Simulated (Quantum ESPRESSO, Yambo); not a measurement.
# PbO (P4/nmm): Bethe-Salpeter spectra with Yambo, part 2 of 5

Aim: the absorption spectrum of PbO (P4/nmm) with electron-hole interaction, and what each part of the kernel does.

Quantum ESPRESSO 7.5 and Yambo 5.3.0; PBE and many-body steps on it, plane waves. Known limits of the many-body steps: not at the basis limit; no spin-orbit coupling; coarse k mesh; bindings not settled in the k mesh.

So far. Step 4 (Screening and self-energy, 4×4×2 mesh, 145 bands …): The gap on the mesh goes from 1.14 eV to 1.21 eV, a correction of +0.07 eV. Step 5 (Empty states on the mesh, 4×4×2 mesh, 46 bands): On this mesh the gap is 1.140 eV.

The database entry behind the starting cell differs from later determinations by our own check (c about 1 % long), so it need not match the best structure at ambient conditions.

### 7. Excitons

Light makes an electron and a hole together. The Bethe-Salpeter equation adds their screened attraction and their exchange, in a window of bands around the gap.

This step: Bethe-Salpeter equation on PBE with a scissors shift, plane waves, norm-conserving pseudopotentials.

Input file bse3.in:

```
optics
bss
bse
em1s
dipoles
rim_cut
RandQpts= 1000000
RandGvec= 1 RL
Chimod= "HARTREE"
BSKmod= "SEX"
BSEmod= "resonant"
BSSmod= "d"
BSENGexx= 20 Ry
BSENGBlk= 4 Ry
% BSEQptR
 1 | 1 |
%
% BSEBands
 25 | 32 |
%
% BEnRange
 0 | 4 | eV
%
% BDmRange
 0.1 | 0.1 | eV
%
BEnSteps= 81
% BLongDir
 1 | 0 | 0 |
%
% BndsRnXs
 9 | 46 |
%
NGsBlkXs= 4 Ry
% LongDrXs
 1 | 1 | 1 |
%
% KfnQP_E
 -0.044 | 1.0 | 1.0 |
%
WRbsWF
FFTGvecs= 34 Ry
```

Launch:

```bash
$ OMP_NUM_THREADS=1 mpirun -n 4 yambo -F bse3.in -J bse3 -C bse3 > bse3.log
```

What it wrote:

```text
 Yambo, version 5.3.0

 [02] CORE Variables Setup
 =========================

  [... cell, symmetries and grids as in the set-up ...]

  [02.05] Energies & Occupations
  ==============================

  [X] === General ===
  [X] Electronic Temperature                        :  0.000000  0.000000 [eV K]
  [X] Bosonic    Temperature                        :  0.000000  0.000000 [eV K]
  [X] Finite Temperature mode                       : no
  [X] El. density                                   :  0.70435E+24 [cm-3]
  [X] Fermi Level                                   :  10.49034 [eV]

  [X] === Gaps and Widths ===
  [X] Conduction Band Min                           :  1.140379 [eV]
  [X] Valence Band Max                              :  0.000000 [eV]
  [X] Filled Bands                                  :  28
  [X] Empty Bands                                   :   29   46
  [X] Direct Gap                                    :  2.139783 [eV]
  [X] Direct Gap localized at k                     :  11
  [X] Indirect Gap                                  :  1.140379 [eV]
  [X] Indirect Gap between kpts                     :   1  11
  [X] Last valence band width                       :  1.733880 [eV]
  [X] 1st conduction band width                     :  2.397823 [eV]

 [03] Transferred momenta grid and indexing
 ==========================================

 [BZ sampling] Q-grid is User defined and/or read from the database

 IBZ Q-points                                      :  12
 BZ  Q-points                                      :   32

 K/Q-points units:
 rlu = crystal or reduced units; cc = cartesian coordinates; iku = interal k-units

 Q [ 1]         [rlu]:  0.000000  0.000000  0.000000
 Q [ 2]         [rlu]:  0.000000  0.000000 -0.500000
 Q [ 3]         [rlu]:  0.000000  0.250000  0.000000
 Q [ 4]         [rlu]:  0.000000  0.250000 -0.500000
 Q [ 5]         [rlu]:  0.000000 -0.500000  0.000000
 Q [ 6]         [rlu]:  0.000000 -0.500000 -0.500000
 Q [ 7]         [rlu]:  0.250000  0.250000  0.000000
 Q [ 8]         [rlu]:  0.250000  0.250000 -0.500000
 Q [ 9]         [rlu]:  0.250000 -0.500000  0.000000
 Q [10]         [rlu]:  0.250000 -0.500000 -0.500000
 Q [11]         [rlu]: -0.500000 -0.500000  0.000000
 Q [12]         [rlu]: -0.500000 -0.500000 -0.500000

  [03.01] X + BSE indexes
  =======================

   [03.01.01] Sigma indexes
   ========================

 [04] Coloumb potential Random Integration (RIM)
 ===============================================

  [04.01] RIM initialization
  ==========================

  * Diagonal components only detected *

  8 x (sBL volume)        :  0.115581 [a.u.]
  sBZ random points       :  1000000
  Points outside the sBZ  :   7992674
  RL volume               :  0.462322 [a.u.]
  Integrated volume       :  0.462746 [a.u.]

  [04.02] RIM integrals
  =====================

  Gamma point sphere radius             :  0.088358 [a.u.]
  Points outside the sphere             :   799859
  [Int_sBZ(q=0) 1/q^2]*(Vol_sBZ)^(-1/3) =:  7.508321
                                 should be <:  7.795600

  Summary of Coulomb integrals for non-metallic bands |Q|[au] RIM/Bare

  Q [1] 0.100000E-4 0.963149 * Q [3] 0.209906 0.939180
  Q [7] 0.296853 0.985912 * Q [2] 0.327901 1.190425
  Q [4] 0.389333 1.098551 * Q [5] 0.419813 0.988250
  Q [8] 0.442313 1.058096 * Q [9] 0.469365 0.992508
  Q [6] 0.532693 1.023701 * Q [10] 0.572558 1.017510
  Q [11] 0.593705 0.996346 * Q [12] 0.678237 1.008321

 [05] External/Internal QP corrections
 =====================================

 [QP_apply] Action to be applied: USER defined scissor

  [05.01]  QP corrections report
  ==============================

  [K+QP] === General ===
  [K+QP] Electronic Temperature                     :  0.000000  0.000000 [eV K]
  [K+QP] Bosonic    Temperature                     :  0.000000  0.000000 [eV K]
  [K+QP] Finite Temperature mode                    : no
  [K+QP] El. density                                :  0.70435E+24 [cm-3]
[...]

 [11] Game Over & Game summary
```

Numbers from this step:

```
transitions in the window                                      : 512
direct gap of the transition levels                            : 2.096 eV
lowest state                                                   : 1.721 eV
first strong exciton (over a fiftieth of the strongest listed) : 1.721 eV
binding of the lowest state below the direct gap               : 0.3745 eV
Coulomb term of one mesh cell                                  : 0.4543 eV
```

The binding is 0.82 times the screened Coulomb term of one mesh cell (0.45 eV), so it is not shown settled.

The lowest state lies at 1.721 eV, 0.374 eV under the direct gap.

Lines within 3 meV are set at the lowest of them, and the highest group, which the list may cut short, is left out; lines within 3 meV are set at the lowest of them, and the highest group, which the list may cut short, is left out. Lines of the exciton spectrum (strongest = 100):

| position (eV) | lines merged | strength, relative |
| --- | --- | --- |
| 1.721 | 2 | 39 |
| 1.727 | 2 | 0.4 |
| 2.010 | 1 | 0.0 |
| 2.484 | 1 | 31 |
| 2.490 | 1 | 30 |
| 2.498 | 1 | 0.7 |
| 2.505 | 1 | 0.1 |
| 2.780 | 1 | 0.0 |
| 2.877 | 1 | 0.0 |
| 2.901 | 2 | 0.0 |
| 2.991 | 1 | 0.0 |
| 3.034 | 2 | 100 |
| 3.040 | 1 | 0.0 |
| 3.057 | 1 | 0.0 |
| 3.136 | 1 | 0.0 |
| 3.147 | 2 | 72 |

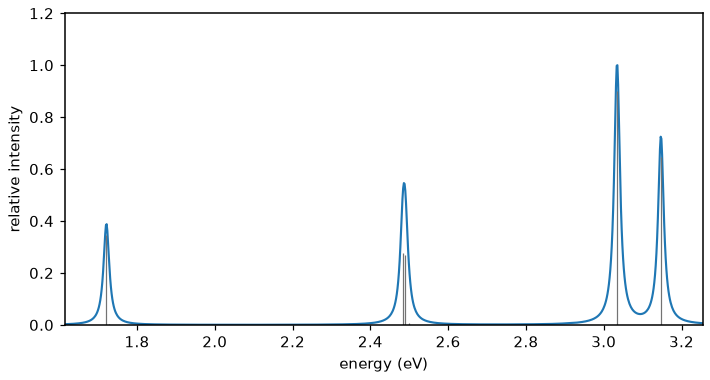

The exciton spectrum, broadened with Lorentzians of width 0.018 eV; bars mark the lines.

The ε₂ has structure finer than the step of the table below, so its rows give means over 0.25 eV, whole bins alone (the curve runs from 0 to 4 eV). Peaks (eV: height): BSE 1.700: 7.01, 2.500: 12.1, 3.050: 26.2; no electron-hole interaction 2.100: 6.03, 2.850: 8.17, 3.750: 17.0.

Field along x; broadening 0.1 eV; transition window only. Limits: finite bands, cutoff and mesh; no spin-orbit coupling; coarse k mesh; exciton not shown settled in the k mesh. The ε₂ by photon energy; means over each step:

| photon energy (eV) | BSE | no electron-hole interaction |
| --- | --- | --- |
| 0.25 | 0.132 | 0.0846 |
| 0.50 | 0.166 | 0.101 |
| 0.75 | 0.219 | 0.123 |
| 1.00 | 0.317 | 0.157 |
| 1.25 | 0.559 | 0.214 |
| 1.50 | 1.82 | 0.332 |
| 1.75 | 5.25 | 0.724 |
| 2.00 | 1.87 | 3.49 |
| 2.25 | 3.03 | 2.67 |
| 2.50 | 9.04 | 1.38 |
| 2.75 | 5.59 | 4.71 |
| 3.00 | 19.4 | 4.32 |
| 3.25 | 18.7 | 5.25 |
| 3.50 | 12.6 | 15.0 |
| 3.75 | 6.12 | 16.4 |

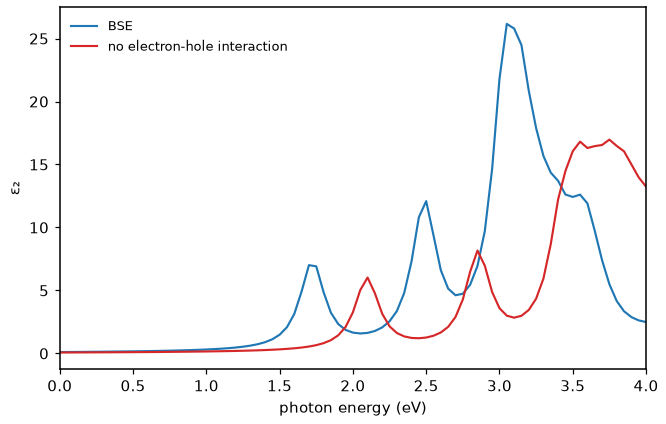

ε₂ against photon energy.

### 8. Triplet (no exchange term)

bse4.in, as its differences from bse3.in of step 7:

```diff
@@ -12,3 +12,3 @@
 BSSmod= "d"
-BSENGexx= 20 Ry
+BSENGexx= 1 RL
 BSENGBlk= 4 Ry
```

Launch:

```bash
$ OMP_NUM_THREADS=1 mpirun -n 4 yambo -F bse4.in -J bse4,bse3_W -C bse4 > bse4.log
```

What it wrote:

```text
 Yambo, version 5.3.0

 [02] CORE Variables Setup
 =========================

  [... cell, symmetries and grids as in the set-up ...]

  [02.05] Energies & Occupations
  ==============================

  [X] === General ===
  [X] Electronic Temperature                        :  0.000000  0.000000 [eV K]
  [X] Bosonic    Temperature                        :  0.000000  0.000000 [eV K]
  [X] Finite Temperature mode                       : no
  [X] El. density                                   :  0.70435E+24 [cm-3]
  [X] Fermi Level                                   :  10.49034 [eV]

  [X] === Gaps and Widths ===
  [X] Conduction Band Min                           :  1.140379 [eV]
  [X] Valence Band Max                              :  0.000000 [eV]
  [X] Filled Bands                                  :  28
  [X] Empty Bands                                   :   29   46
  [X] Direct Gap                                    :  2.139783 [eV]
  [X] Direct Gap localized at k                     :  11
  [X] Indirect Gap                                  :  1.140379 [eV]
  [X] Indirect Gap between kpts                     :   1  11
  [X] Last valence band width                       :  1.733880 [eV]
  [X] 1st conduction band width                     :  2.397823 [eV]

 [03] Transferred momenta grid and indexing
 ==========================================

 IBZ Q-points                                      :  12
 BZ  Q-points                                      :   32

 K/Q-points units:
 rlu = crystal or reduced units; cc = cartesian coordinates; iku = interal k-units

 Q [ 1]         [rlu]:  0.000000  0.000000  0.000000
 Q [ 2]         [rlu]:  0.000000  0.000000 -0.500000
 Q [ 3]         [rlu]:  0.000000  0.250000  0.000000
[...]

 [11] Game Over & Game summary
[key lines of the parts left out:]
```

The lowest triplet lies at 1.711 eV; without spin-orbit coupling triplets are dark, so no spectrum is read.

### 9. Empty states on the mesh, 4×4×4 mesh, 46 bands

This step: Quantum ESPRESSO 7.5; DFT, PBE, plane waves, norm-conserving pseudopotentials.

Input file pw.in:

```
&control
  calculation = 'nscf'
  prefix = 'x'
  outdir = 'o'
  pseudo_dir = 'pseudo'
/
&system
  ibrav = 0
  nat = 4
  ntyp = 2
  ecutwfc = 76.0
  nbnd = 46
  force_symmorphic = .true.
/
&electrons
  conv_thr = 1e-9
  electron_maxstep = 80
  diago_full_acc = .true.
  diago_thr_init = 5e-6
/
ATOMIC_SPECIES
  Pb 207.2 Pb.upf
  O 15.999 O.upf
CELL_PARAMETERS angstrom
  3.9600000000 0.0000000000 0.0000000000
  0.0000000000 3.9600000000 0.0000000000
  0.0000000000 0.0000000000 5.0700000000
ATOMIC_POSITIONS crystal
  Pb 0.0000000000 0.5000000000 0.2385140000
  Pb 0.5000000000 0.0000000000 0.7614860000
  O 0.0000000000 0.0000000000 0.0000000000
  O 0.5000000000 0.5000000000 0.0000000000
K_POINTS automatic
  4 4 4 0 0 0
```

Launch:

```bash
$ OMP_NUM_THREADS=1 mpirun -n 4 pw.x -nk 4 -in pw.in > pw.out
```

What it wrote:

```text
[banner, memory and clock lines left out]
Program PWSCF v.7.5 starts

     Atomic positions and unit cell read from directory:
     o/x.save/

     Message from routine setup:
     using ibrav=0 with symmetry is DISCOURAGED, use correct ibrav instead

     G-vector sticks info

     bravais-lattice index     =            0
     lattice parameter (alat)  =       7.4833  a.u.
     unit-cell volume          =     536.5311 (a.u.)^3
     number of atoms/cell      =            4
     number of atomic types    =            2
     number of electrons       =        56.00
[...]
25.2998  25.3050  26.5631  26.5710  26.5710  27.2027

          k = 0.0000 0.0000-0.3905 (  6026 PWs)   bands (ev):

  -128.2831-128.2829 -69.9772 -69.9772 -69.9770 -69.9770 -69.9733 -69.9730
[...]
8.7279   8.8571   8.8571   9.4097  12.5985  14.4710  14.4710  14.8306
    19.1286  19.1286  19.2239  19.3177  22.7410  24.3967  24.6591  25.2724
    25.2724  25.6414  26.2354  26.2354  26.3107  28.3740

          k = 0.0000 0.2500 0.0000 (  6009 PWs)   bands (ev):

     [... further k-points ...]

     highest occupied, lowest unoccupied level (ev):    10.4903   11.6307

     XML data file, pseudopotentials, collected wavefunctions
```

It took 9.2 s on 4 MPI ranks; peak memory 0.33 GiB.

This step gave:

```
gap                                                           : 1.140 eV
k of the valence top                                          : 0, 0, 0
k of the conduction bottom                                    : -0.5, -0.5, 0
least direct gap                                              : 2.140 eV
k points computed                                             : 18
lowest point of the top converged band, above the valence top : 16.71 eV
```

On this mesh the gap is 1.140 eV.

### 10. Conversion and set-up

This step: Yambo 5.3.0; conversion and set-up on PBE, plane waves, norm-conserving pseudopotentials.

Launch:

```bash
$ (cd o/x.save; p2y > p2y.log; mv SAVE ../..); yambo > setup.log
```

What it wrote:

```text
 Yambo, version 5.3.0

 [02] CORE Variables Setup
 =========================

  [02.01] Unit cells
  ==================

  Cell kind             :  Unknown
  Atoms in the cell     :  Pb  O
  number of Pb atoms    :  2
  number of O  atoms    :  2

  List of atomic masses
  Mass of Pb    :  207.2000
  Mass of O     :  15.99900

  List of atomic coordinates    : [cc]
  Pb1       :  0.000000  3.741658  2.285182  order 1
  Pb2       :  3.741658  0.000000  7.295730  order 2
  O1       :  0.000000  0.000000  0.000000  order 3
  O2       :  3.741658  3.741658  0.000000  order 4

[...]
K/Q-points units:
 rlu = crystal or reduced units; cc = cartesian coordinates; iku = interal k-units

 Q [ 1]         [rlu]:  0.000000  0.000000  0.000000
 Q [ 2]         [rlu]:  0.000000  0.000000  0.250000
 Q [ 3]         [rlu]:  0.000000  0.000000 -0.500000
[...]
Q [ 8]         [rlu]:  0.000000 -0.500000  0.250000
 Q [ 9]         [rlu]:  0.000000 -0.500000 -0.500000
 Q [10]         [rlu]:  0.250000  0.250000  0.000000
     [... 6 further rows ...]
 Q [17]         [rlu]: -0.500000 -0.500000  0.250000
 Q [18]         [rlu]: -0.500000 -0.500000 -0.500000

  [03.01] X indexes
  =================

   [03.01.01] Sigma indexes
   ========================

 [06] Game Over & Game summary
```

[end of part 2 of 5]

[Paths, hosts, dates, memory and timing lines, banners, echoed tables and standing remarks are left out of the program output.]

[Logs are printed without paths, hosts, clocks, repeated set-up lines and the standing remarks that a program may print on its own settings, such as how far it seeks lower states.]

[Runs of the session that timed out or met a known fault of the program may be left out.]

[Hosts, paths, dates, database ids (printed as entryN), source tags and the programs' standing remarks are cut or masked in the printed files.]
